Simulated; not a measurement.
**The false plateau in GW convergence: GaSb (F-43m)**

Can the band sum of G0W0 be converged at a fixed screening cutoff? A test on GaSb (F-43m).

Main program and level: unnamed code; G0W0 on r2SCAN, plane waves, PAW; PAW set soft_1.

The database entry behind the starting cell differs from later determinations by our own check (about 0.4 % long), so it need not match the best structure at ambient conditions.

## 1. Set-up

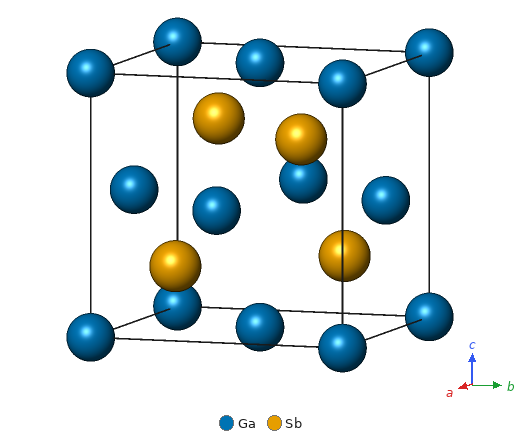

The starting structure, seen slightly off an axis (gallium blue, antimony orange). This picture shows the conventional cell, with its axes. Some periodic images of atoms are drawn too.

The cell and positions come from the Crystallography Open Database and are kept as given unless a step says otherwise. Spin-orbit coupling is left out unless a step names it.

## 2. 45 empty bands, screening to 50 eV

G0W0 replaces the xc potential by the self-energy, built once from these orbitals. Only a window of levels is corrected, while the sums run over the empty bands that the input names. This step takes PAW set soft_1 files.

File input.yaml:

```yaml
crystal:
  lattice:
    - [0.0, 3.059, 3.059]
    - [3.059, 0.0, 3.059]
    - [3.059, 3.059, 0.0]
  atoms:
    - { symbol: Ga, position: [0.0, 0.0, 0.0] }
    - { symbol: Sb, position: [0.25, 0.25, 0.25] }
kpoints:
  mp_grid: { grid: [4, 4, 4] }
hamiltonian:
  xc: r2scan
  pseudopotentials: { kind: paw, paw: { folder: soft_1 } }
scf:
  occupations: { method: fixed }
gw:
  n_empty_bands: 45
  ecut_chi: 50
  qp_bands: [v2, c2]
  qp_kpoints: band_edges
  screening: { model: contour_deformation }
```

Command:

```
$ dft run input.yaml --threads 3 --pin off --max-ram 92160MiB --backend cuda --events-out ev --progress --plain --runs-dir out --devices 1 --max-vram 13GiB
```

Numbers of over 12 decimals in the logs are rounded to 6 here.

The log of the run:

```text
GPUs: using 1 of 1 available (devices: 1).
Engine: dft, x86_64-unknown-linux-gnu
Pseudopotentials: kind: paw
Pseudopotential: Ga, paw, valence charge 13, recommended cutoff 500 eV (meta_gga), soft_1/Ga.paw
Pseudopotential: Sb, paw, valence charge 15, recommended cutoff 500 eV (meta_gga), soft_1/Sb.paw
Functional definition: r2SCAN
  parameter k0 = 0.174
  parameter k1 = 0.065
  parameter a1 = 4.9479
  exchange = r2scan_x(k0 = k0, k1 = k1, a1 = a1)
  correlation = r2scan_c
device memory: the entry about to start is reckoned to put 1.4 GiB on a device that reports 50.8 GiB free (of which the cap on the GPU budget leaves the run 13.0 GiB)
GPU FFT provider: cuFFT
GPU libraries: cuBLAS 13.8.2, cuFFT 12.4.0, cuSOLVER 12.3.4
Crystal: 2 atoms, lattice volume = 57.249 Å³
Basis set: ecut = 500 eV, 1459 PW (Γ), exchange–correlation on 128×128×128 points (64 copies of the dense FFT grid, shifted against one another)
Bands: 18, of which v1, the nominal top of the filled ones, is band 14 counted from 1 (13 counted from 0)
Symmetry: 24 space group operations
Space group: F-43m (ITA 216), of the structure as read, at distance tolerance 3.9e-5 Å
k-points: 8 of 64 (time reversal used)
Non-local potential: Ga, projectors of the file, l = 0: 2, l = 1: 2, l = 2: 3, l = 3: 1
Non-local potential: Sb, projectors of the file, l = 0: 2, l = 1: 2, l = 2: 2, l = 3: 1
PAW form: soft (Blöchl's): semilocal exchange-correlation on the pseudo side does not see the compensation charge
PAW frozen core: Ga, regenerated for the run's functional (the file was generated under x = pbe(κ = 0.804, μ = 0.219515), c = pbe(β = 0.066725))
PAW frozen core: Sb, regenerated for the run's functional (the file was generated under x = pbe(κ = 0.804, μ = 0.219515), c = pbe(β = 0.066725))
PAW one-centre angular grid: Ga, 590 points (default); XC on 160 Gauss nodes
PAW one-centre angular grid: Sb, 590 points (default); XC on 160 Gauss nodes
Initial density: superposition of atomic densities (chi_scale 0.1, normalization cell, long waves kept (reshape's long-wave potential 0.00 eV rms))
Initial wavefunctions: pseudopotential atomic-orbital guess
GPU buffer pool allocated for 32768 grid points (all kernels)
GPU transforms: local potential and band sums: pruned to the plane-wave sphere, on 32×32×32
Functional: x = r2scan, c = r2scan; τ floored in thin density (d = 2e-4 eV/Å³)
iter 1 solved again at ethr=1.86e-3 eV; its pass at ethr=3.10e-3 eV (dr2=5.21e-1 eV) is discarded
SCF iter   1: F=—  HF=-10289.702810 eV  |F-HF|=—  |Δ(HF+E_count)|=         —  Δρ=3.85e-2  dr2=5.19e-1  dr2_τ=5.50e-3  ethr=1.86e-3  ⟨swp⟩=1.0  Hψ=846  notcnv=0  defer=8
preconditioner: auto → none  [insulator: Δε(μ)=0.161 eV  Ē_g=15.509 eV  n_scr=14 (ndim 8)  ℏωp=20.8 eV  f_vac=0.007  ε∞_Penn≈2.8]
SCF iter   2: F=—  HF=-10289.739775 eV  |F-HF|=—  |Δ(HF+E_count)|=   3.70e-2  Δρ=1.79e-2  dr2=9.67e-2  dr2_τ=9.70e-4  ethr=1.85e-3  ⟨swp⟩=2.9  Hψ=224  notcnv=0  defer=8
SCF iter   3: F=—  HF=-10289.771728 eV  |F-HF|=—  |Δ(HF+E_count)|=   3.20e-2  Δρ=7.49e-3  dr2=2.68e-2  dr2_τ=1.47e-4  ethr=3.45e-4  ⟨swp⟩=2.2  Hψ=249  notcnv=0  defer=11
SCF iter   4: F=—  HF=-10289.758665 eV  |F-HF|=—  |Δ(HF+E_count)|=   1.31e-2  Δρ=7.61e-4  dr2=1.52e-4  dr2_τ=5.16e-6  ethr=9.56e-5  ⟨swp⟩=3.0  Hψ=267  notcnv=0  defer=12
SCF iter   5: F=—  HF=-10289.758753 eV  |F-HF|=—  |Δ(HF+E_count)|=   8.82e-5  Δρ=3.39e-4  dr2=2.38e-5  dr2_τ=5.14e-7  ethr=5.42e-7  ⟨swp⟩=2.0  Hψ=263  notcnv=0  defer=12
SCF iter   6: F=—  HF=-10289.758761 eV  |F-HF|=—  |Δ(HF+E_count)|=   8.10e-6  Δρ=3.93e-5  dr2=5.75e-7  dr2_τ=1.01e-8  ethr=8.48e-8  ⟨swp⟩=2.0  Hψ=256  notcnv=0  defer=7
SCF iter   7: F=-10289.758762 eV  HF=-10289.758762 eV  |F-HF|=2.49e-8  |Δ(HF+E_count)|=   1.80e-7  Δρ=1.10e-5  dr2=3.85e-8  dr2_τ=7.07e-10  ethr=3.57e-10  ⟨swp⟩=6.2  Hψ=679  notcnv=0
SCF 1 converged in 7 iterations: F = -10289.758762 eV  dr2 = 3.85e-8
[...]
NSCF: frozen V_eff on 1 k-points
SCF converged after 7 iterations
Free energy (F): -10289.758762 eV
Harris-Foulkes:  -10289.758762 eV  (|F-HF|=2.49e-8)
Internal energy: -10289.758762 eV  (E = F + TS)
E sigma→0 (E₀):  -10289.758762 eV
Fermi energy:    7.663936 eV
--- Per-component energies (eV) ---
  E_band       = -275.260004
  E_kinetic    = 274.057263
  E_local      = -3383.442115  (includes V_loc(G=0)·N_el)
  E_nonlocal   = 300.372789
  E_hartree    = 1736.095601
  E_xc         = -146.965772
  E_vxc        = -151.234359  (∫ρ·V_xc dr)
  E_paw        = -6575.810460  (= ΣΔE_a)
  E_vpaw       = -795.781692  (= ΣTr[D̂ρ^β])
  E_aug_tail   = 0.000080  (compensation charges beyond the density's cutoff)
  E_vtau       = 8.574566  (kinetic-family band-sum trace: ∫τ·v_τ [+ j·A + Jᵃ·Aᵃ] dr)
  E_ewald      = -2493.919138
  E_core_change = -0.147008  (= ΣΔE_core)
  E_smearing   = -0.000000  (= −TS)
  E_closure    = 0.000000  (closes the sum)
  Σ components = -10289.758762   (vs F -10289.758762, Δ=0.00e0)
--- Band table (eV; the first three rows and the last of 8) ---
  k-point 0: bands = [... 10 lower, -4.2581, 7.6639, 7.6639, 7.6639, 8.1342, 10.6448, 10.6448, 10.6448]
  k-point 1: bands = [... 10 lower, -3.6066, 3.5688, 6.9278, 6.9278, 8.7654, 11.5589, 11.5589, 13.3164]
  k-point 2: bands = [... 10 lower, -2.5328, 1.0898, 6.4499, 6.4499, 8.3563, 11.6825, 11.6825, 14.5714]
  k-point 7: bands = [... 10 lower, -1.5989, 0.7695, 4.1843, 4.4117, 11.6862, 12.2816, 12.4793, 12.7647]
--- G₀W₀: contour deformation, 7 samples at zero and on the imaginary axis and 2 off it, 64 q-points, 45 empty bands' worth ---
  eigenvalues of the whole cell's RPA ε∞ on this k-mesh (on a slab, of 1 + 4πα/V) = 153.7506, 153.7506, 153.7506; static W/v taken at q = 0 is 0.006504
  bands read: the sum over 59 bands ends inside a degenerate multiplet in 3 slots, whose members it reads at an even weight; the widest, k=0: bands 59 to 60 (counted from 1) at 1/2 each
  gw.qp_kpoints: band_edges: 5 of 8 stored k-points solved, in 1 pass; an edge of the gap read off the rows below is read off those points alone
    valence top: of the k-points left out ik 5 came nearest to being solved in a further pass, in band 14 (counted from 1, as in the quasiparticle table): it holds the edge there only if its correction is more favourable than any solved in that band by at least 1.287 eV; those differ by 0.100 eV
    conduction bottom: of the k-points left out ik 4 came nearest to being solved in a further pass, in band 15 (counted from 1, as in the quasiparticle table): it holds the edge there only if its correction is more favourable than any solved in that band by at least 0.920 eV; those differ by 0.522 eV
    ik  band        ε_KS         Σx   Σc(E_QP)       V_xc       Z   E_QP_lin       E_QP  E_QP is
     0    13      7.6639   -15.6564     1.3944   -14.4051  0.7706     7.8065     7.8070  root
     0    14      7.6639   -15.6564     1.3944   -14.4051  0.7706     7.8065     7.8070  root
     0    15      8.1342   -11.6536    -3.4999   -15.8703  0.7726     8.8798     8.8511  root
     0    16     10.6448    -7.5756    -3.7593   -11.6823  0.7586    10.9964    10.9922  root
     1    13      6.9278   -15.1599     1.5237   -13.7553  0.7643     7.0463     7.0467  root
     1    14      6.9278   -15.1599     1.5237   -13.7553  0.7643     7.0463     7.0467  root
     1    15      8.7654    -9.2885    -3.4703   -13.2181  0.7715     9.2376     9.2246  root
     1    16     11.5589    -7.6051    -3.9784   -11.9069  0.7574    11.8862    11.8822  root
     2    13      6.4499   -15.1146     1.7131   -13.5029  0.7590     6.5509     6.5513  root
     2    14      6.4499   -15.1146     1.7131   -13.5029  0.7590     6.5509     6.5513  root
     2    15      8.3563    -9.2640    -3.3738   -13.0602  0.7745     8.7872     8.7788  root
     2    16     11.6825    -6.9979    -4.0344   -11.2547  0.7551    11.9049    11.9049  root
     3    13      5.9226   -14.6626     1.7747   -12.9581  0.7521     5.9928     5.9929  root
     3    14      5.9226   -14.6626     1.7747   -12.9581  0.7521     5.9928     5.9929  root
     3    15      9.1253    -7.4759    -3.4471   -11.1545  0.7730     9.3588     9.3568  root
     3    16     10.7033    -7.7082    -3.8632   -11.8469  0.7620    10.9803    10.9788  root
     6    13      4.9676   -14.5840     2.1634   -12.4640  0.7336     5.0110     5.0111  root
     6    14      4.9676   -14.5840     2.1634   -12.4640  0.7336     5.0110     5.0111  root
     6    15      8.7857    -7.5301    -3.3837   -11.1084  0.7758     8.9816     8.9803  root
     6    16      9.1383    -6.3467    -3.5428    -9.9287  0.7797     9.1775     9.1775  root
```

It took 12 s on 1 × NVIDIA H100 80GB HBM3 (shared by 6 runs) with 3 threads of AMD EPYC 7R13 (Zen 3), shared host; peak memory 1.1 GiB; 7.5 s of CPU time.

This step gave:

| Item | Value |
| --- | --- |
| bands summed | 59 |
| RPA ε∞ on this mesh (eigenvalues) | 153.8, 153.8, 153.8 |
| plane waves in the screening matrix | 59 |
| q-points in the mesh | 64 |
| G0W0 gap on the mesh | 0.9717 eV |
| k of the valence top | 0, 0, 0 |
| k of the conduction bottom | 0, 0, -0.5 |
| starting gap on the mesh | 0.4703 eV |
| Z at the valence top | 0.7706 |
| Z at the conduction bottom | 0.7745 |
| least direct G0W0 gap on the computed points | 1.044 eV |

The gap on the mesh goes from 0.47 eV to 0.97 eV, a correction of +0.50 eV, though a band edge has moved to another state.

## 3. 238 empty bands, screening to 50 eV

Changes to input.yaml since step 2:

```diff
@@ -16,3 +16,3 @@
 gw:
-  n_empty_bands: 45
+  n_empty_bands: 238
   ecut_chi: 50
```

The log of the run:

```text
GPUs: using 1 of 1 available (devices: 1).
[...]
GPU FFT provider: cuFFT
GPU libraries: cuBLAS 13.8.2, cuFFT 12.4.0, cuSOLVER 12.3.4
Crystal: 2 atoms, lattice volume = 57.249 Å³
Basis set: ecut = 500 eV, 1459 PW (Γ), exchange–correlation on 128×128×128 points (64 copies of the dense FFT grid, shifted against one another)
Bands: 18, of which v1, the nominal top of the filled ones, is band 14 counted from 1 (13 counted from 0)
[...]
1    16     11.5589    -7.6051    -4.2302   -11.9069  0.7580    11.6306    11.6304  root
[...]
6    13      4.9676   -14.5840     1.9787   -12.4640  0.7348     4.8255     4.8264  root
     6    14      4.9676   -14.5840     1.9787   -12.4640  0.7348     4.8255     4.8264  root
     6    15      8.7857    -7.5301    -3.6039   -11.1084  0.7762     8.7601     8.7600  root
     6    16      9.1383    -6.3467    -3.7420    -9.9287  0.7800     8.9791     8.9783  root
[key lines of the parts left out:]
SCF converged after 7 iterations
Free energy (F): -10289.758762 eV
Fermi energy:    7.663936 eV
```

It took 17 s on 1 × NVIDIA H100 80GB HBM3 (shared by 6 runs) with 3 threads; peak memory 1.2 GiB.

Numbers from this step:

| Property | Result |
| --- | --- |
| bands summed | 252 |
| RPA ε∞ on this mesh (eigenvalues) | 154.8, 154.8, 154.8 |
| plane waves in the screening matrix | 59 |
| G0W0 gap on the mesh | 0.9592 eV |
| k of the valence top | 0, 0, 0 |
| k of the conduction bottom | 0, 0, -0.5 |
| starting gap on the mesh | 0.4703 eV |
| least direct G0W0 gap on the computed points | 0.9907 eV |

Against the run with 4×4×4 mesh, 45 empty bands, screening to 50 eV, PAW set soft_1 files, the gap moves by −0.013 eV.

## 4. 129 empty bands, screening to 100 eV

Bands and screening cutoff are moved together, since each hides the error of the other.

Changes to input.yaml since step 3:

```diff
@@ -16,4 +16,4 @@
 gw:
-  n_empty_bands: 238
-  ecut_chi: 50
+  n_empty_bands: 129
+  ecut_chi: 100
   qp_bands: [v2, c2]
```

The log of the run:

```text
GPUs: using 1 of 1 available (devices: 1).
[...]
GPU FFT provider: cuFFT
GPU libraries: cuBLAS 13.8.2, cuFFT 12.4.0, cuSOLVER 12.3.4
Crystal: 2 atoms, lattice volume = 57.249 Å³
Basis set: ecut = 500 eV, 1459 PW (Γ), exchange–correlation on 128×128×128 points (64 copies of the dense FFT grid, shifted against one another)
Bands: 18, of which v1, the nominal top of the filled ones, is band 14 counted from 1 (13 counted from 0)
[...]
1    16     11.5589    -7.6051    -4.2702   -11.9069  0.7563    11.5905    11.5905  root
[...]
6    13      4.9676   -14.5840     1.8693   -12.4640  0.7328     4.7141     4.7169  root
     6    14      4.9676   -14.5840     1.8693   -12.4640  0.7328     4.7141     4.7169  root
     6    15      8.7857    -7.5301    -3.6257   -11.1084  0.7748     8.7384     8.7383  root
     6    16      9.1383    -6.3467    -3.7416    -9.9287  0.7792     8.9795     8.9787  root
[key lines of the parts left out:]
SCF converged after 7 iterations
Free energy (F): -10289.758762 eV
Fermi energy:    7.663936 eV
```

Wall time 15 s (1 × NVIDIA H100 80GB HBM3 (shared by 6 runs) with 3 threads); peak memory 1.2 GiB; 6.6 s of CPU time.

The G0W0 gap on the mesh is 0.939 eV.

## 5. 675 empty bands, screening to 100 eV

Changes to input.yaml since step 4:

```diff
@@ -16,3 +16,3 @@
 gw:
-  n_empty_bands: 129
+  n_empty_bands: 675
   ecut_chi: 100
```

The log of the run:

```text
GPUs: using 1 of 1 available (devices: 1).
[...]
GPU FFT provider: cuFFT
GPU libraries: cuBLAS 13.8.2, cuFFT 12.4.0, cuSOLVER 12.3.4
Crystal: 2 atoms, lattice volume = 57.249 Å³
Basis set: ecut = 500 eV, 1459 PW (Γ), exchange–correlation on 128×128×128 points (64 copies of the dense FFT grid, shifted against one another)
Bands: 18, of which v1, the nominal top of the filled ones, is band 14 counted from 1 (13 counted from 0)
[...]
1    16     11.5589    -7.6051    -4.3739   -11.9069  0.7561    11.4869    11.4867  root
[...]
6    13      4.9676   -14.5840     1.7864   -12.4640  0.7326     4.6283     4.6340  root
     6    14      4.9676   -14.5840     1.7864   -12.4640  0.7326     4.6283     4.6340  root
     6    15      8.7857    -7.5301    -3.7310   -11.1084  0.7749     8.6337     8.6330  root
     6    16      9.1383    -6.3467    -3.8219    -9.9287  0.7792     8.9000     8.8984  root
[key lines of the parts left out:]
SCF converged after 7 iterations
Free energy (F): -10289.758762 eV
Fermi energy:    7.663936 eV
```

The job ended after 27 s (1 × NVIDIA H100 80GB HBM3 (shared by 6 runs) with 3 threads; peak memory 1.5 GiB; 23 s of CPU time).

The G0W0 gap on the mesh is 0.819 eV.

## 6. 45 empty bands, screening to 150 eV

Changes to input.yaml since step 5:

```diff
@@ -16,4 +16,4 @@
 gw:
-  n_empty_bands: 675
-  ecut_chi: 100
+  n_empty_bands: 45
+  ecut_chi: 150
   qp_bands: [v2, c2]
```

The log of the run:

```text
GPUs: using 1 of 1 available (devices: 1).
[...]
GPU FFT provider: cuFFT
GPU libraries: cuBLAS 13.8.2, cuFFT 12.4.0, cuSOLVER 12.3.4
Crystal: 2 atoms, lattice volume = 57.249 Å³
Basis set: ecut = 500 eV, 1459 PW (Γ), exchange–correlation on 128×128×128 points (64 copies of the dense FFT grid, shifted against one another)
Bands: 18, of which v1, the nominal top of the filled ones, is band 14 counted from 1 (13 counted from 0)
[...]
1    16     11.5589    -7.6051    -3.9698   -11.9069  0.7563    11.8950    11.8908  root
[...]
6    13      4.9676   -14.5840     2.1291   -12.4640  0.7321     4.9767     4.9767  root
     6    14      4.9676   -14.5840     2.1291   -12.4640  0.7321     4.9767     4.9767  root
     6    15      8.7857    -7.5301    -3.3636   -11.1084  0.7749     9.0020     9.0004  root
     6    16      9.1383    -6.3467    -3.5183    -9.9287  0.7792     9.2021     9.2019  root
[key lines of the parts left out:]
SCF converged after 7 iterations
Free energy (F): -10289.758762 eV
Fermi energy:    7.663936 eV
```

Elapsed: 14 s, on 1 × NVIDIA H100 80GB HBM3 (shared by 6 runs) with 3 threads; peak memory 1.2 GiB; 6.2 s of CPU time.

The G0W0 gap on the mesh is 0.999 eV.

## 7. 238 empty bands, screening to 150 eV

Changes to input.yaml since step 6:

```diff
@@ -16,3 +16,3 @@
 gw:
-  n_empty_bands: 45
+  n_empty_bands: 238
   ecut_chi: 150
```

The log of the run:

```text
GPUs: using 1 of 1 available (devices: 1).
[...]
GPU FFT provider: cuFFT
GPU libraries: cuBLAS 13.8.2, cuFFT 12.4.0, cuSOLVER 12.3.4
Crystal: 2 atoms, lattice volume = 57.249 Å³
Basis set: ecut = 500 eV, 1459 PW (Γ), exchange–correlation on 128×128×128 points (64 copies of the dense FFT grid, shifted against one another)
Bands: 18, of which v1, the nominal top of the filled ones, is band 14 counted from 1 (13 counted from 0)
[...]
1    16     11.5589    -7.6051    -4.3599   -11.9069  0.7560    11.5008    11.5007  root
[...]
6    13      4.9676   -14.5840     1.7776   -12.4640  0.7324     4.6194     4.6252  root
     6    14      4.9676   -14.5840     1.7776   -12.4640  0.7324     4.6194     4.6252  root
     6    15      8.7857    -7.5301    -3.7029   -11.1084  0.7746     8.6615     8.6611  root
     6    16      9.1383    -6.3467    -3.8042    -9.9287  0.7790     8.9175     8.9161  root
[key lines of the parts left out:]
SCF converged after 7 iterations
Free energy (F): -10289.758762 eV
Fermi energy:    7.663936 eV
```

Wall time 20 s (1 × NVIDIA H100 80GB HBM3 (shared by 6 runs) with 3 threads); peak memory 1.3 GiB.

The G0W0 gap on the mesh is 0.869 eV.

[end of part 1 of 2]

[Paths, hosts, dates, memory and timing lines, banners, echoed tables and standing remarks are left out of the program output.]

[Logs are printed without paths, hosts, clocks, repeated set-up lines and the standing remarks that a program may print on its own settings, such as how far it seeks lower states.]

[Runs of the session that timed out or met a known fault of the program may be left out.]

[Cells called generated may have been cut or substituted from an entry of the Crystallography Open Database or the Materials Project.]

[Hosts, paths, dates, database ids (printed as entryN), source tags and the programs' standing remarks are cut or masked in the printed files.]
